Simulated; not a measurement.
# C₄H₆N₂: one molecule under many settings, part 2 of 2

Gaussian basis; the settings change from run to run.

### Step 7. BLYP/6-31++G**

Options: atoms shaken by 0.03 Å.

Input file in.yaml:

```yaml
crystal:
  periodic: [false, false, false]
  atoms:
    - {symbol: C, position_ang: [-0.869840, -0.693504, 1.513145]}
    - {symbol: C, position_ang: [-0.072338, -0.194013, 0.378639]}
    - {symbol: N, position_ang: [1.250498, -0.155105, 0.410305]}
    - {symbol: C, position_ang: [1.619807, 0.408295, -0.824370]}
    - {symbol: C, position_ang: [0.551443, 0.730564, -1.530184]}
    - {symbol: N, position_ang: [-0.573349, 0.358350, -0.737512]}
    - {symbol: H, position_ang: [-0.337944, -1.102423, 2.256145]}
    - {symbol: H, position_ang: [-1.499116, -1.545344, 1.212575]}
    - {symbol: H, position_ang: [-1.486806, 0.060968, 1.870792]}
    - {symbol: H, position_ang: [2.647367, 0.569460, -1.031928]}
    - {symbol: H, position_ang: [0.383704, 1.162841, -2.556537]}
    - {symbol: H, position_ang: [-1.471077, 0.415615, -0.993128]}
basis:
  gaussian: {orbitals: "6-31++G**"}
hamiltonian: {xc: {name: BLYP}}
```

Started as:

```
$ dft run in.yaml --threads 4 --pin off --events-out ev --progress --plain --max-ram 10444MiB
```

Standard output:

```text
Functional definition: BLYP
  name "BLYP"
  cite "Becke, Phys. Rev. A 38, 3098 (1988) doi:10.1103/PhysRevA.38.3098"
  cite "Lee, Yang & Parr, Phys. Rev. B 37, 785 (1988) doi:10.1103/PhysRevB.37.785"
  parameter beta = 0.0042
  parameter a = 0.04918
  parameter b = 0.132
  parameter c = 0.2533
  parameter d = 0.349
  exchange = b88_x(beta = beta)
  correlation = lyp_c(a = a, b = b, c = c, d = d)
1532 factors; their error is unknown
mean field evaluation 1: about -7204.0653 eV, gradient 8.8e1 eV
mean field evaluation 2: about -7113.6692 eV, gradient 1.8e2 eV
mean field evaluation 4: about -7222.2564 eV, gradient 1.4e1 eV
mean field evaluation 8: about -7222.7492 eV, gradient 2.9e-1 eV
mean field evaluation 16: about -7222.6603 eV, gradient 2.7e-3 eV
mean field -7222.66025539 eV, -265.4278686906 hartree, gradient 2.1e-5 eV, S^2 0.000000; 0 other end points of the search recorded, 0 dependent functions left out
reference -7222.66071159 eV, -265.4278854555 hartree; 22, 22 occupied and 128, 128 virtual orbitals, 1532 factors
Total energy: -7222.66071159 eV, -265.4278854555 hartree
```

It took 1.8 s on 4 threads of Arm Neoverse V1, shared host.

### Step 8. RPA/aug-cc-pVTZ

This run has coordinates scaled by 1.12, correlated electrons set to outside_noble_gas, high accuracy.

Input file in.yaml:

```yaml
crystal:
  periodic: [false, false, false]
  atoms:
    - {symbol: C, position_ang: [-1.023284, -0.793644, 1.671196]}
    - {symbol: C, position_ang: [-0.062734, -0.208820, 0.448939]}
    - {symbol: N, position_ang: [1.403922, -0.169353, 0.450251]}
    - {symbol: C, position_ang: [1.810819, 0.456728, -0.888673]}
    - {symbol: C, position_ang: [0.574654, 0.802128, -1.714716]}
    - {symbol: N, position_ang: [-0.615554, 0.370399, -0.845666]}
    - {symbol: H, position_ang: [-0.303092, -1.208053, 2.563055]}
    - {symbol: H, position_ang: [-1.735674, -1.713997, 1.289072]}
    - {symbol: H, position_ang: [-1.750147, 0.077094, 2.134138]}
    - {symbol: H, position_ang: [2.970829, 0.623440, -1.183180]}
    - {symbol: H, position_ang: [0.432979, 1.298208, -2.805309]}
    - {symbol: H, position_ang: [-1.702731, 0.465868, -1.119085]}
basis:
  gaussian: {orbitals: aug-cc-pVTZ}
hamiltonian: {xc: {name: HF}}
correlation: {method: rpa, electrons: outside_noble_gas}
accuracy: high
```

Same command.

Standard output:

```text
Functional definition: HF
  name "HF"
  cite "Fock, Z. Phys. 61, 126 (1930) doi:10.1007/BF01340294"
  parent pbe
  exchange = exact_x
  correlation = 0
6387 factors; integrals over basis functions are off by at most 3.6e-9 eV
mean field evaluation 1: about -7172.4290 eV, gradient 3.7e1 eV
mean field evaluation 2: about -7172.6402 eV, gradient 3.7e1 eV
mean field evaluation 4: about -7176.8229 eV, gradient 6.8e0 eV
mean field evaluation 8: about -7176.9773 eV, gradient 5.6e-1 eV
mean field evaluation 16: about -7176.9797 eV, gradient 3.3e-7 eV
mean field -7176.97974157 eV, -263.7491407711 hartree, gradient 2.5e-8 eV, S^2 0.000000; 1 other end points of the search recorded, 0 dependent functions left out; unrestricted orbitals would lower it
6 core orbitals not correlated: weight in the atoms' cores, before any rotation towards them, 1.000 or more for the frozen orbitals, at most 0.000 for the correlated occupied ones
reference -7176.97974157 eV, -263.7491407711 hartree; 16, 16 occupied and 392, 392 virtual orbitals, 6387 factors
Total energy: -7211.46216511 eV, -265.0163464631 hartree
```

Run time: 1.8 min. Hardware: 4 threads of Arm Neoverse V1, shared host; peak memory 6.4 GiB.

### Step 9. SVWN5/def2-mTZVP

This run has a point charge of 1.00 e beside it.

Input file in.yaml:

```yaml
crystal:
  periodic: [false, false, false]
  atoms:
    - {symbol: C, position_ang: [-0.913646, -0.708610, 1.492139]}
    - {symbol: C, position_ang: [-0.056012, -0.186446, 0.400839]}
    - {symbol: N, position_ang: [1.253502, -0.151208, 0.402010]}
    - {symbol: C, position_ang: [1.616803, 0.407793, -0.793458]}
    - {symbol: C, position_ang: [0.513084, 0.716186, -1.530996]}
    - {symbol: N, position_ang: [-0.549601, 0.330714, -0.755059]}
    - {symbol: H, position_ang: [-0.270618, -1.078619, 2.288442]}
    - {symbol: H, position_ang: [-1.549709, -1.530354, 1.150957]}
    - {symbol: H, position_ang: [-1.562631, 0.068834, 1.905480]}
    - {symbol: H, position_ang: [2.652526, 0.556642, -1.056411]}
    - {symbol: H, position_ang: [0.386588, 1.159115, -2.504740]}
    - {symbol: H, position_ang: [-1.520295, 0.415954, -0.999183]}
basis:
  gaussian: {orbitals: def2-mTZVP, point_charges: [{charge: 1.00, position_ang: [7.366, 0.348, 0.360]}]}
hamiltonian: {xc: {name: SVWN5}}
```

Launched as before.

Standard output:

```text
Functional definition: SVWN5
  name "SVWN5"
  cite "Dirac, Proc. Camb. Phil. Soc. 26, 376 (1930) doi:10.1017/S0305004100016108"
  cite "Slater, Phys. Rev. 81, 385 (1951) doi:10.1103/PhysRev.81.385"
  cite "Vosko, Wilk & Nusair, Can. J. Phys. 58, 1200 (1980) doi:10.1139/p80-159"
  exchange = slater_x
  correlation = vwn5_c
1276 factors; their error is unknown
mean field evaluation 1: about -7148.9261 eV, gradient 8.5e1 eV
mean field evaluation 2: about -7108.9958 eV, gradient 1.5e2 eV
mean field evaluation 4: about -7164.6022 eV, gradient 1.9e1 eV
mean field evaluation 8: about -7165.3240 eV, gradient 1.6e-1 eV
mean field evaluation 16: about -7165.2845 eV, gradient 6.5e-4 eV
mean field -7165.28446110 eV, -263.3193471413 hartree, gradient 2.4e-5 eV, S^2 0.000000; 0 other end points of the search recorded, 0 dependent functions left out
reference -7165.28450021 eV, -263.3193485786 hartree; 22, 22 occupied and 110, 110 virtual orbitals, 1276 factors
Total energy: -7165.28450021 eV, -263.3193485786 hartree
```

Run time: 0.7 s. Hardware: 4 threads of Arm Neoverse V1, shared host.

### Step 10. RPBE/STO-3G

Set apart from the defaults: multiplicity 3, atoms shaken by 0.03 Å, a grid of angular degree 11, D3(BJ) with three-body dispersion.

Input file in.yaml:

```yaml
crystal:
  periodic: [false, false, false]
  atoms:
    - {symbol: C, position_ang: [-0.910402, -0.727596, 1.507789]}
    - {symbol: C, position_ang: [-0.057884, -0.143560, 0.434117]}
    - {symbol: N, position_ang: [1.235530, -0.131915, 0.370907]}
    - {symbol: C, position_ang: [1.627700, 0.436182, -0.780207]}
    - {symbol: C, position_ang: [0.488439, 0.750022, -1.532403]}
    - {symbol: N, position_ang: [-0.574352, 0.328331, -0.761569]}
    - {symbol: H, position_ang: [-0.256790, -1.089042, 2.202900]}
    - {symbol: H, position_ang: [-1.518872, -1.563786, 1.130841]}
    - {symbol: H, position_ang: [-1.509487, 0.065143, 1.934758]}
    - {symbol: H, position_ang: [2.650569, 0.554278, -1.095881]}
    - {symbol: H, position_ang: [0.385220, 1.190215, -2.505815]}
    - {symbol: H, position_ang: [-1.544453, 0.400095, -0.997034]}
basis:
  gaussian: {orbitals: STO-3G, final_grid: {core_spheres: 5, valence_spheres: 4, degree: 11}}
magnetization: {spin_polarized: true, initial_magnetization: 2}
hamiltonian: {xc: {name: RPBE}, dispersion: d3bjatm}
```

Same command.

Standard output:

```text
Functional definition: RPBE
  name "RPBE"
  cite "Hammer, Hansen & Nørskov, Phys. Rev. B 59, 7413 (1999) doi:10.1103/PhysRevB.59.7413"
  cite "Perdew, Burke & Ernzerhof, Phys. Rev. Lett. 77, 3865 (1996) doi:10.1103/PhysRevLett.77.3865"
  parameter kappa = 0.804
  parameter beta = 0.06672455060314922
  exchange = rpbe_x(kappa = kappa, mu = beta*pi^2/3)
  correlation = pbe_c(beta = beta)
509 factors; integrals over basis functions are off by at most 4.5e-5 eV
mean field evaluation 1: about -7129.0018 eV, gradient 1.5e1 eV
mean field evaluation 2: about -7112.6526 eV, gradient 5.2e1 eV
mean field evaluation 4: about -7130.2543 eV, gradient 5.8e0 eV
mean field evaluation 8: about -7130.3276 eV, gradient 3.0e-1 eV
mean field evaluation 16: about -7130.3288 eV, gradient 8.5e-5 eV
mean field evaluation 32: about -7130.1206 eV, gradient 1.4e0 eV
mean field -7130.32876029 eV, -262.0347488301 hartree, gradient 2.5e-5 eV, S^2 2.013462; 6 other end points of the search recorded, 0 dependent functions left out
reference -7130.32881399 eV, -262.0347508036 hartree; 23, 21 occupied and 13, 15 virtual orbitals, 509 factors
Total energy: -7131.65563654 eV, -262.0835106330 hartree
```

It took 1.1 s on 4 threads of Arm Neoverse V1, shared host.

⟨S²⟩ 2.013.

### Step 11. All runs side by side

```tsv
level	charge	multiplicity	geometry	functions	energy (eV)	time
LC-wPBE/cc-pVDZ	0	1	relaxed	114	-7221.372	3.8 s
HF/cc-pVTZ-DK	0	1	scaled, point charge	264	-7184.449	4.1 s
PBE/def2-mTZVPP	0	1	relaxed	154	-7219.382	1.7 s
rPW86-PBE/ANO-RCC-VTZP	0	1	relaxed	264	-7248.237	77 s
BLYP/x2c-TZVPPall	-1	2	relaxed, point charge	270	-7235.600	32 s
BLYP/6-31++G**	0	1	shaken	150	-7222.661	1.8 s
RPA/aug-cc-pVTZ	0	1	scaled	414	-7211.462	1.8 min
SVWN5/def2-mTZVP	0	1	relaxed, point charge	132	-7165.285	0.7 s
RPBE/STO-3G	0	3	shaken	36	-7131.656	1.1 s
```

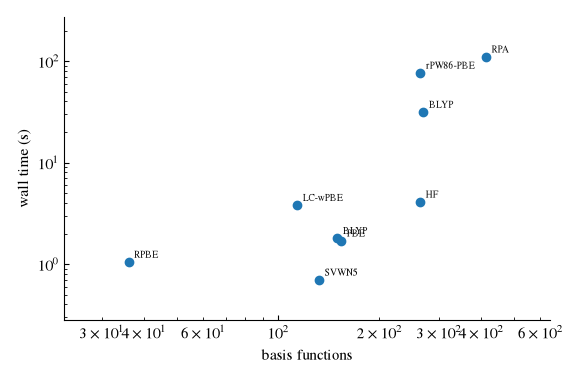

Wall time against the number of basis functions (shared host).

### Step 12. Outcome

The summary covers parts 1 to 2.

```
                                         quantity                     value
                                             runs                         9
                                         quickest   SVWN5/def2-mTZVP, 0.7 s
                                          slowest  RPA/aug-cc-pVTZ, 1.8 min
spread of total energies, same state and geometry                   28.9 eV
```

Run time spans a factor of 158, from SVWN5/def2-mTZVP to RPA/aug-cc-pVTZ. The jobs differ in tasks and options as well as level. Total energies at one charge and spin differ by 29 eV between levels, so only differences within one level mean anything. At the PBE0-D4/def2-TZVP geometry and in the same state, runs without warnings or point charges leave forces up to 0.87 eV/Å (PBE/def2-mTZVPP).
